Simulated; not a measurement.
# Single-point calculation of BaN2

The run: single-point calculation of BaN2 (6 atoms in the cell). Method and program: DFT, PBE, dispersion d4, plane waves, PAW, no spin polarisation.

The structure derives from an entry of the Crystallography Open Database. Figures and captions count atoms from 1; the log counts them from 0 in places.

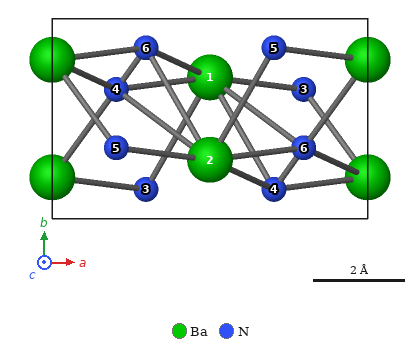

Figure 1. The input geometry (ball-and-stick view of the cell 2 times as large as that of the calculation, set on its symmetry axes, along the c axis; atoms are numbered from 1 in the order of the input). Near neighbours in the crystal (not all of them lie inside the picture): Ba has 10 N at 2.63 to 3.04 Å; N has 5 Ba at 2.63 to 3.04 Å and 1 N at 1.23 Å.

Input
```yaml
crystal:
  lattice:
    - [3.5856, -2.1973, 0.0]
    - [3.5856, 2.1973, 0.0]
    - [-1.8562701881, 0.0, 6.9940582946]
  atoms:
    - { symbol: Ba, position: [0.7938714952, 0.2061285048, 0.25] }
    - { symbol: Ba, position: [0.2061285048, 0.7938714952, 0.75] }
    - { symbol: "N", position: [0.1511160714, 0.4429251263, 0.0457308993] }
    - { symbol: "N", position: [0.5570748737, 0.8488839286, 0.4542691007] }
    - { symbol: "N", position: [0.8488839286, 0.5570748737, 0.9542691007] }
    - { symbol: "N", position: [0.4429251263, 0.1511160714, 0.5457308993] }
basis:
  ecutwfc: 420
kpoints:
  mp_grid: { grid: [10, 10, 6] }
hamiltonian:
  xc: pbe
  dispersion: d4
scf:
  occupations: { method: gaussian, width: 0.1 }
output:
  forces: true
  eigenvalues: true
  stress: true
```

Command:
```bash
dft run input.yaml --threads 1 --pin off --max-ram 2560MiB --backend cpu --events-out ev --progress --plain --runs-dir out
```

Output
```
Engine: dft, x86_64-unknown-linux-gnu
Pseudopotentials: kind: paw
Pseudopotential: Ba, paw, valence charge 10, recommended cutoff 420 eV (normal), Ba.paw
Pseudopotential: N, paw, valence charge 5, recommended cutoff 420 eV (normal), N.paw
Functional definition: PBE
  parameter kappa = 0.804
  parameter beta = 0.06672455060314922
  exchange = pbe_x(kappa = kappa, mu = beta*pi^2/3)
  correlation = pbe_c(beta = beta)
Crystal: 6 atoms, lattice volume = 110.207 Å³
Basis set: ecut = 420 eV, 2149 PW (Γ), exchange–correlation on 60×60×100 points (8 copies of the dense FFT grid, shifted against one another)
Bands: 26, of which v1, the nominal top of the filled ones, is band 20 counted from 1 (19 counted from 0)
Symmetry: 4 space group operations
Space group: C2/c (ITA 15), of the structure as read, at distance tolerance 4.8e-5 Å
k-points: 172 of 600
Non-local potential: Ba, projectors of the file, l = 0: 3, l = 1: 2, l = 2: 2, l = 3: 2
Non-local potential: N, projectors of the file, l = 0: 2, l = 1: 2, l = 2: 1
PAW form: soft (Blöchl's): semilocal exchange-correlation on the pseudo side does not see the compensation charge
PAW one-centre angular grid: Ba, 194 points (default); XC on 64 Gauss nodes
PAW one-centre angular grid: N, 110 points (default); XC on 64 Gauss nodes
Initial density: superposition of atomic densities (neutral atoms: chi_scale 0, normalization atom), corrected by the library's trained network
Initial wavefunctions: pseudopotential atomic-orbital guess
Functional: x = pbe(κ = 0.804, μ = 0.2195149727645171), c = pbe(β = 0.06672455060314922)
SCF iter   1: F=—  HF=-13439.380542 eV  |F-HF|=—  |Δ(HF+E_count)|=         —  Δρ=6.55e-3  dr2=3.21e-2  ethr=1.77e-3  ⟨swp⟩=7.9  Hψ=25700  notcnv=0
preconditioner: auto → Kerker (q_TF=auto, 2.304 Å⁻¹)  [metal: Δε(μ)=0.006 eV  Ē_g=11.246 eV  σ=0.100 eV  W_gap=0.03  n_scr=28 (ndim 8)  ℏωp=20.0 eV  f_vac=0.000  D(μ)=3.04/eV (n_scr^D=24)]
SCF iter   2: F=—  HF=-13439.380849 eV  |F-HF|=—  |Δ(HF+E_count)|=   3.07e-4  Δρ=3.39e-3  dr2=1.19e-2  ethr=8.02e-5  ⟨swp⟩=1.0  Hψ=5848  notcnv=0
SCF iter   3: F=—  HF=-13439.380744 eV  |F-HF|=—  |Δ(HF+E_count)|=   1.05e-4  Δρ=7.88e-4  dr2=6.90e-4  ethr=2.99e-5  ⟨swp⟩=2.8  Hψ=7493  notcnv=0
SCF iter   4: F=—  HF=-13439.380948 eV  |F-HF|=—  |Δ(HF+E_count)|=   2.04e-4  Δρ=2.75e-4  dr2=7.09e-5  ethr=1.73e-6  ⟨swp⟩=3.0  Hψ=7867  notcnv=0
SCF iter   5: F=—  HF=-13439.380948 eV  |F-HF|=—  |Δ(HF+E_count)|=   1.50e-8  Δρ=5.98e-5  dr2=5.02e-6  ethr=1.77e-7  ⟨swp⟩=2.0  Hψ=6060  notcnv=0
SCF iter   6: F=—  HF=-13439.380951 eV  |F-HF|=—  |Δ(HF+E_count)|=   2.90e-6  Δρ=1.80e-5  dr2=5.05e-7  ethr=1.25e-8  ⟨swp⟩=2.5  Hψ=7404  notcnv=0
SCF iter   7: F=-13439.380951 eV  HF=-13439.380951 eV  |F-HF|=2.93e-9  |Δ(HF+E_count)|=   2.77e-7  Δρ=5.00e-6  dr2=3.91e-8  ethr=2.50e-10  ⟨swp⟩=9.4  Hψ=23182  notcnv=0
SCF 1 converged in 7 iterations: F = -13439.380951 eV  dr2 = 3.91e-8
  greatest PAW one-centre occupation: 0.954 electrons in one spin orbital (limit 2), on the Ba atom at site 1 (counted from 0), in its partial waves of l = 0
```

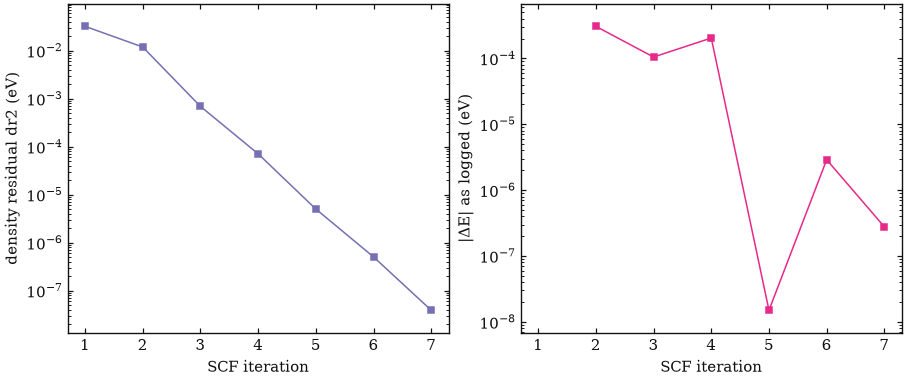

Figure 2. Convergence of the self-consistent field: density residual dr2 and size of the energy change against the SCF iteration. The residual falls at every step.

```
SCF converged after 7 iterations
Free energy (F): -13439.380951 eV
Harris-Foulkes:  -13439.380951 eV  (|F-HF|=2.93e-9)
Internal energy: -13439.364561 eV  (E = F + TS)
E sigma→0 (E₀):  -13439.372756 eV
Entropy (-TS):   -0.016390 eV (-2.732 meV/atom)
Fermi energy:    9.461368 eV
--- Per-component energies (eV) ---
  E_band       = -97.039042
  E_kinetic    = 856.261117
  E_local      = -1495.161753  (includes V_loc(G=0)·N_el)
  E_nonlocal   = 300.610610
  E_hartree    = 481.646158
  E_xc         = -575.275755
  E_vxc        = -574.940629  (∫ρ·V_xc dr)
  E_paw        = -10959.962054  (= ΣΔE_a)
  E_vpaw       = -147.096360  (= ΣTr[D̂ρ^β])
  E_aug_tail   = 0.000378  (compensation charges beyond the density's cutoff)
  E_ewald      = -2046.408081
  E_disp       = -1.075181  (pairwise vdW)
  E_smearing   = -0.016390  (= −TS)
  E_closure    = -0.000000  (closes the sum)
  Σ components = -13439.380951   (vs F -13439.380951, Δ=0.00e0)
--- Forces (eV/Å), atoms counted from 1 ---
  atom   1  Ba     0.00000000     0.00762545     0.00000000
  atom   2  Ba     0.00000000    -0.00762545     0.00000000
  atom   3  N      0.02101908    -0.02625912     0.01295559
  atom   4  N     -0.02101908    -0.02625912    -0.01295559
  atom   5  N     -0.02101908     0.02625912    -0.01295559
  atom   6  N      0.02101908     0.02625912     0.01295559
  max |Σ_I F_I| component: 0.00e0 eV/Å
--- Stress (GPa, compression-positive) ---
       -0.499074       0.000000       0.036586
        0.000000      -0.236658       0.000000
        0.036587       0.000000      -0.159502
  P = ⅓ Tr σ = -0.2984 GPa (-2.984 kbar)
--- Band table (eV; the first three rows and the last of 172) ---
  k-point 0: bands = ["-18.3077", "-18.1647", "-12.5686", "-12.3834", "-3.8303", "-3.4187", "-3.4116", "-3.4067", "-3.3371", "-3.2580", "-0.6855", "-0.6665", "2.4313", "2.6796", "2.8121", "2.8498", "3.3039", "3.5585", "8.7351", "8.7743", "9.0314", "9.8355", "11.9969", "12.3676", "13.1194", "13.1452"]
  k-point 1: bands = ["-18.2984", "-18.1746", "-12.5557", "-12.3954", "-3.8035", "-3.4488", "-3.4138", "-3.4085", "-3.3293", "-3.2618", "-0.6815", "-0.6658", "2.4614", "2.5989", "2.6407", "3.0739", "3.2779", "3.5932", "8.7836", "8.8106", "9.0271", "9.7065", "11.9790", "12.4230", "12.6515", "13.0902"]
  k-point 2: bands = ["-18.2729", "-18.2014", "-12.5210", "-12.4284", "-3.7296", "-3.5244", "-3.4183", "-3.4168", "-3.3105", "-3.2729", "-0.6730", "-0.6647", "2.4522", "2.4531", "2.6775", "3.0395", "3.4147", "3.6298", "8.8961", "8.9235", "9.0140", "9.4273", "11.8779", "12.1034", "12.6943", "13.0446"]
  k-point 171: bands = ["-18.1388", "-18.1388", "-12.5227", "-12.5227", "-3.9858", "-3.9858", "-3.7817", "-3.7817", "-3.7457", "-3.7457", "-0.4026", "-0.4026", "2.6653", "2.6653", "2.9833", "2.9833", "3.8145", "3.8145", "8.2398", "8.2398", "10.3438", "10.3438", "13.2126", "13.2126", "14.0338", "14.0338"]
```

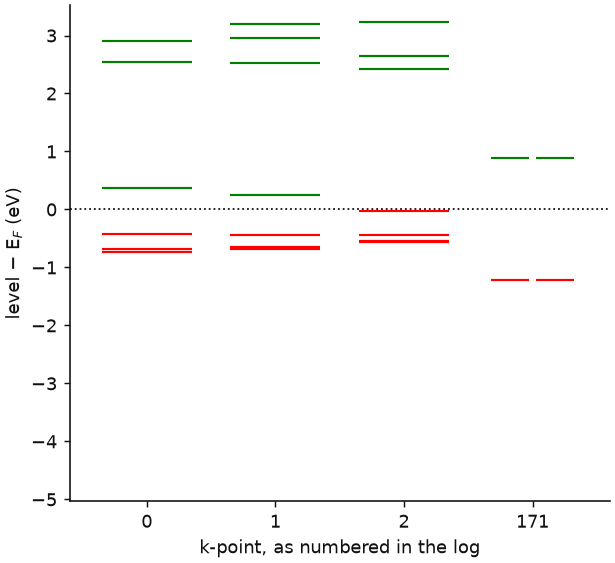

Figure 3. Kohn–Sham levels near the Fermi level (dotted) at the few k-points that the log prints; levels within 0.02 eV of each other stand side by side. The system is metallic on the full mesh.

Results in brief

| quantity | value |
| --- | --- |
| outcome | converged |
| space group (tolerance 0.01 Å) | C2/c (15) |
| electrons treated | 40 |
| free energy | −13439.3810 eV |
| Fermi energy | 9.461 eV |
| gap on the k-point mesh | none (metallic) |
| pressure | −0.30 GPa |
| largest force (length of the vector) | 0.036 eV/Å |
| hardware | 1 thread of Intel Xeon @ 2.50GHz (Skylake/Cascade Lake), 192 GiB of memory available, shared host |
| wall time | 42 s |
| peak memory | 0.74 GiB |

Remarks

Settings chosen away from the usual ones: hamiltonian.dispersion set to d4.
